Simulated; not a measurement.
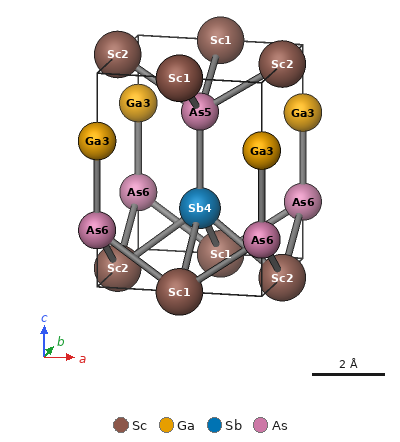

Fig. 1: The structure as given in the input (ball-and-stick view of the cell of the calculation, seen slightly off an axis; atoms are numbered from 1 in the order of the input). An atom can appear more than once, as a periodic image.

# Run report: Sc2GaSbAs2, single-point calculation

- system: Sc2GaSbAs2 (6 atoms in the cell)
- method: DFT, PBE, plane waves, PAW, no spin polarisation

The structure was made by a generator, so it may or may not be a known phase. Figures and captions count atoms from 1; the log counts them from 0 in places.

**Input file**
```yaml
crystal:
  lattice:
    - [4.7269440379, 0.0, 0.0]
    - [0.0, 4.7269440379, 0.0]
    - [0.0, 0.0, 6.1156246381]
  atoms:
    - { symbol: Sc, position: [0.5, 0.0, 0.9987070895] }
    - { symbol: Sc, position: [0.0, 0.5, 0.9987070895] }
    - { symbol: Ga, position: [0.0, 0.0, 0.6823823838] }
    - { symbol: Sb, position: [0.5, 0.5, 0.3016713587] }
    - { symbol: As, position: [0.5, 0.5, 0.7535261206] }
    - { symbol: As, position: [0.0, 0.0, 0.2650060077] }
basis:
  ecutwfc: 420
kpoints:
  mp_grid: { grid: [8, 8, 6] }
hamiltonian:
  xc: pbe
scf:
  occupations: { method: gaussian, width: 0.1 }
  initial_density: { chi_scale: 0.1 }
output:
  forces: true
  eigenvalues: true
  stress: true
```

Run on 1 thread of Arm Neoverse V2, 24 GiB of memory available, shared host.

Command:
```bash
dft run input.yaml --threads 1 --pin off --max-ram 2560MiB --backend cpu --events-out ev --progress --plain --runs-dir out
```

**Log**
```
Engine: dft, aarch64-unknown-linux-gnu
Pseudopotentials: kind: paw
Pseudopotential: Sc, paw, valence charge 11, recommended cutoff 420 eV (normal), Sc.paw
Pseudopotential: Ga, paw, valence charge 13, recommended cutoff 420 eV (normal), Ga.paw
Pseudopotential: Sb, paw, valence charge 15, recommended cutoff 420 eV (normal), Sb.paw
Pseudopotential: As, paw, valence charge 15, recommended cutoff 420 eV (normal), As.paw
Functional definition: PBE
  parameter kappa = 0.804
  parameter beta = 0.06672455060314922
  exchange = pbe_x(kappa = kappa, mu = beta*pi^2/3)
  correlation = pbe_c(beta = beta)
Crystal: 6 atoms, lattice volume = 136.648 Å³
Basis set: ecut = 420 eV, 2637 PW (Γ), exchange–correlation on 64×64×90 points (8 copies of the dense FFT grid, shifted against one another)
Bands: 48, of which v1, the nominal top of the filled ones, is band 40 counted from 1 (39 counted from 0)
Symmetry: 8 space group operations
Space group: P4mm (ITA 99), of the structure as read, at distance tolerance 5.2e-5 Å
k-points: 60 of 384 (time reversal used)
Non-local potential: Sc, projectors of the file, l = 0: 3, l = 1: 2, l = 2: 3, l = 3: 1
Non-local potential: Ga, projectors of the file, l = 0: 2, l = 1: 2, l = 2: 3, l = 3: 1
Non-local potential: Sb, projectors of the file, l = 0: 2, l = 1: 2, l = 2: 2, l = 3: 2
Non-local potential: As, projectors of the file, l = 0: 2, l = 1: 2, l = 2: 3, l = 3: 1
PAW form: soft (Blöchl's): semilocal exchange-correlation on the pseudo side does not see the compensation charge
PAW one-centre angular grid: Sc, 590 points (default); XC on 64 Gauss nodes
PAW one-centre angular grid: Ga, 590 points (default); XC on 64 Gauss nodes
PAW one-centre angular grid: Sb, 590 points (default); XC on 64 Gauss nodes
PAW one-centre angular grid: As, 590 points (default); XC on 64 Gauss nodes
Initial density: superposition of atomic densities (chi_scale 0.1, normalization cell, long waves kept (reshape's long-wave potential 0.03 eV rms))
Initial wavefunctions: pseudopotential atomic-orbital guess
Functional: x = pbe(κ = 0.804, μ = 0.2195149727645171), c = pbe(β = 0.06672455060314922)
SCF iter   1: F=—  HF=-24259.749636 eV  |F-HF|=—  |Δ(HF+E_count)|=         —  Δρ=9.16e-2  dr2=4.22e1  ethr=3.10e-3  ⟨swp⟩=6.0  Hψ=10827  notcnv=0
preconditioner: auto → Kerker (q_TF=auto, 2.495 Å⁻¹)  [metal: Δε(μ)=0.002 eV  Ē_g=8.140 eV  σ=0.100 eV  W_gap=0.01  n_scr=36 (ndim 8)  ℏωp=18.5 eV  f_vac=0.001  D(μ)=7.66/eV (n_scr^D=82)]
SCF iter   2: F=—  HF=-24256.102887 eV  |F-HF|=—  |Δ(HF+E_count)|=    3.65e0  Δρ=4.34e-2  dr2=1.26e1  ethr=3.10e-3  ⟨swp⟩=3.4  Hψ=5141  notcnv=0  defer=105
SCF iter   3: F=—  HF=-24254.394050 eV  |F-HF|=—  |Δ(HF+E_count)|=    1.71e0  Δρ=1.17e-2  dr2=1.02e0  ethr=3.10e-3  ⟨swp⟩=3.3  Hψ=4293  notcnv=0  defer=112
SCF iter   4: F=—  HF=-24254.250171 eV  |F-HF|=—  |Δ(HF+E_count)|=   1.44e-1  Δρ=4.96e-3  dr2=8.02e-2  ethr=1.28e-3  ⟨swp⟩=3.7  Hψ=5730  notcnv=0  defer=110
SCF iter   5: F=—  HF=-24254.232401 eV  |F-HF|=—  |Δ(HF+E_count)|=   1.78e-2  Δρ=3.05e-3  dr2=2.37e-2  ethr=1.00e-4  ⟨swp⟩=2.0  Hψ=5059  notcnv=0  defer=109
SCF iter   6: F=—  HF=-24254.231666 eV  |F-HF|=—  |Δ(HF+E_count)|=   7.35e-4  Δρ=1.41e-3  dr2=3.50e-3  ethr=2.96e-5  ⟨swp⟩=2.0  Hψ=3800  notcnv=0  defer=109
SCF iter   7: F=—  HF=-24254.230892 eV  |F-HF|=—  |Δ(HF+E_count)|=   7.74e-4  Δρ=6.79e-4  dr2=6.60e-4  ethr=4.38e-6  ⟨swp⟩=2.0  Hψ=5032  notcnv=0  defer=109
SCF iter   8: F=—  HF=-24254.231359 eV  |F-HF|=—  |Δ(HF+E_count)|=   4.67e-4  Δρ=1.87e-4  dr2=6.74e-5  ethr=8.25e-7  ⟨swp⟩=2.0  Hψ=3844  notcnv=0  defer=109
SCF iter   9: F=—  HF=-24254.231430 eV  |F-HF|=—  |Δ(HF+E_count)|=   7.07e-5  Δρ=5.82e-5  dr2=6.14e-6  ethr=8.43e-8  ⟨swp⟩=2.0  Hψ=3731  notcnv=0  defer=109
SCF iter  10: F=—  HF=-24254.231439 eV  |F-HF|=—  |Δ(HF+E_count)|=   9.03e-6  Δρ=1.53e-5  dr2=4.21e-7  ethr=7.67e-9  ⟨swp⟩=2.0  Hψ=3507  notcnv=0  defer=109
SCF iter  11: F=-24254.231439 eV  HF=-24254.231439 eV  |F-HF|=4.61e-9  |Δ(HF+E_count)|=   4.58e-7  Δρ=4.80e-6  dr2=4.60e-8  ethr=1.25e-10  ⟨swp⟩=12.4  Hψ=13211  notcnv=0
SCF 1 converged in 11 iterations: F = -24254.231439 eV  dr2 = 4.60e-8
  greatest PAW one-centre occupation: 0.999 electrons in one spin orbital (limit 2), on the As atom at site 5 (counted from 0), in its partial waves of l = 2
```

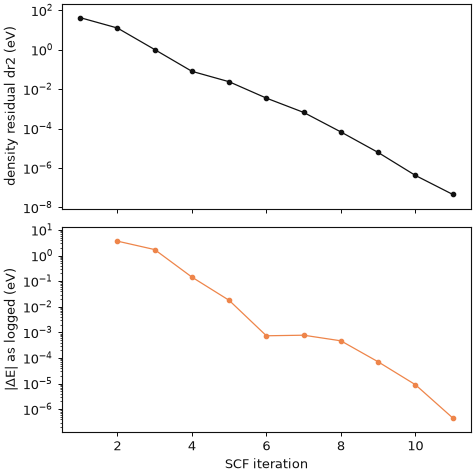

Fig. 2: Convergence of the self-consistent field: density residual dr2 and size of the energy change against the SCF iteration. The residual falls at every step.

```
SCF converged after 11 iterations
Free energy (F): -24254.231439 eV
Harris-Foulkes:  -24254.231439 eV  (|F-HF|=4.61e-9)
Internal energy: -24254.206928 eV  (E = F + TS)
E sigma→0 (E₀):  -24254.219184 eV
Entropy (-TS):   -0.024511 eV (-4.085 meV/atom)
Fermi energy:    10.373200 eV
--- Per-component energies (eV) ---
  E_band       = -978.692780
  E_kinetic    = 1052.889530
  E_local      = -8609.804341  (includes V_loc(G=0)·N_el)
  E_nonlocal   = -391.044621
  E_hartree    = 4105.947633
  E_xc         = -576.855261
  E_vxc        = -573.834323  (∫ρ·V_xc dr)
  E_paw        = -12142.554928  (= ΣΔE_a)
  E_vpaw       = -668.791339  (= ΣTr[D̂ρ^β])
  E_aug_tail   = -0.000082  (compensation charges beyond the density's cutoff)
  E_ewald      = -7692.784858
  E_smearing   = -0.024511  (= −TS)
  E_closure    = -0.000000  (closes the sum)
  Σ components = -24254.231439   (vs F -24254.231439, Δ=0.00e0)
--- Forces (eV/Å), atoms counted from 1 ---
  atom   1  Sc     0.00000000     0.00000000     0.00279232
  atom   2  Sc    -0.00000000     0.00000000     0.00279232
  atom   3  Ga     0.00000000     0.00000000    -0.00279011
  atom   4  Sb    -0.00000000     0.00000000    -0.00203189
  atom   5  As     0.00000000     0.00000000    -0.00166688
  atom   6  As     0.00000000     0.00000000     0.00114961
  max |Σ_I F_I| component: 2.45e-4 eV/Å
--- Stress (GPa, compression-positive) ---
        0.016747       0.000000       0.000000
        0.000000       0.016747       0.000000
        0.000000       0.000000      -0.017503
  P = ⅓ Tr σ = 0.0053 GPa (0.053 kbar)
--- Band table (eV; the first three rows and the last of 60) ---
  k-point 0: bands = ["-39.3786", "-39.3473", "-25.3421", "-25.3264", "-25.3264", "-25.3118", "-25.3035", "-25.2855", "-25.2855", "-25.2761", "-25.2720", "-25.2611", "-18.6035", "-18.6035", "-18.5847", "-18.5837", "-18.5516", "-18.1171", "-18.0582", "-18.0582", "-18.0533", "-17.9018", "-17.9018", "-4.7057", "-4.6909", "-4.6828", "-4.6561", "-4.6561", "-1.9161", "-0.2691", "2.2571", "4.5051", "5.6974", "6.7169", "6.7169", "6.7855", "7.5881", "7.5881", "9.9751", "10.9559", "10.9723", "10.9723", "11.4484", "12.1444", "12.1444", "13.0084", "13.9102", "14.1437"]
  k-point 1: bands = ["-39.3786", "-39.3473", "-25.3420", "-25.3264", "-25.3264", "-25.3118", "-25.3035", "-25.2855", "-25.2855", "-25.2761", "-25.2720", "-25.2611", "-18.6037", "-18.6037", "-18.5847", "-18.5837", "-18.5516", "-18.1173", "-18.0581", "-18.0581", "-18.0533", "-17.9017", "-17.9017", "-4.7057", "-4.6909", "-4.6812", "-4.6561", "-4.6561", "-1.8295", "-0.3722", "2.0194", "4.6536", "5.5920", "6.6652", "6.6652", "7.5885", "7.6630", "7.6630", "9.9787", "10.9157", "10.9157", "11.0554", "11.1011", "12.3329", "12.3329", "13.0067", "13.4352", "13.5943"]
  k-point 2: bands = ["-39.3786", "-39.3473", "-25.3419", "-25.3264", "-25.3264", "-25.3118", "-25.3035", "-25.2855", "-25.2855", "-25.2760", "-25.2720", "-25.2611", "-18.6039", "-18.6039", "-18.5848", "-18.5836", "-18.5516", "-18.1176", "-18.0580", "-18.0580", "-18.0532", "-17.9016", "-17.9016", "-4.7057", "-4.6909", "-4.6778", "-4.6561", "-4.6561", "-1.5883", "-0.6689", "1.7387", "4.2596", "6.5796", "6.5796", "6.6779", "7.7963", "7.7963", "8.8866", "9.9858", "10.0362", "10.8412", "10.8412", "11.3090", "12.3225", "12.7229", "12.7229", "12.9950", "13.0614"]
  k-point 59: bands = ["-39.3627", "-39.3627", "-25.3418", "-25.3258", "-25.3258", "-25.3118", "-25.3036", "-25.2851", "-25.2851", "-25.2759", "-25.2722", "-25.2612", "-18.5946", "-18.5946", "-18.5846", "-18.5774", "-18.5555", "-18.1089", "-18.0920", "-18.0802", "-18.0802", "-17.9083", "-17.8679", "-4.7009", "-4.6999", "-4.6712", "-4.6580", "-4.6580", "-0.5939", "-0.4506", "1.1209", "4.1674", "5.6260", "5.6260", "6.3590", "6.3590", "7.9554", "8.6066", "10.3103", "10.7625", "10.7625", "10.8287", "10.8287", "12.1753", "12.3115", "12.4551", "13.2548", "13.2548"]
```

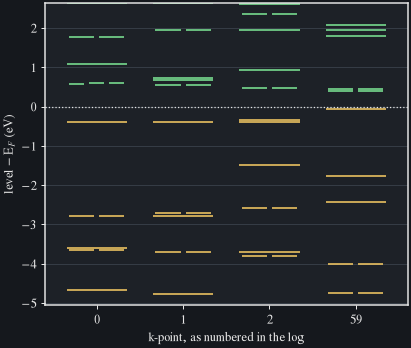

Fig. 3: Kohn–Sham levels near the Fermi level (dotted) at the few k-points that the log prints; levels within 0.02 eV of each other stand side by side. The system is metallic on the full mesh.

**Key numbers**

```json
{"quantity": "outcome", "value": "converged"}
{"quantity": "space group (tolerance 0.01 Å)", "value": "P4mm (99)"}
{"quantity": "electrons treated", "value": "80"}
{"quantity": "free energy", "value": "−24254.2314 eV"}
{"quantity": "Fermi energy", "value": "10.373 eV"}
{"quantity": "gap on the k-point mesh", "value": "none (metallic)"}
{"quantity": "pressure", "value": "0.01 GPa"}
{"quantity": "largest force (length of the vector)", "value": "0.003 eV/Å"}
{"quantity": "wall time", "value": "43 s"}
{"quantity": "peak memory", "value": "0.55 GiB"}
```

**Notes**

Settings chosen away from the usual ones: scf.initial_density.chi_scale set to 0.1.
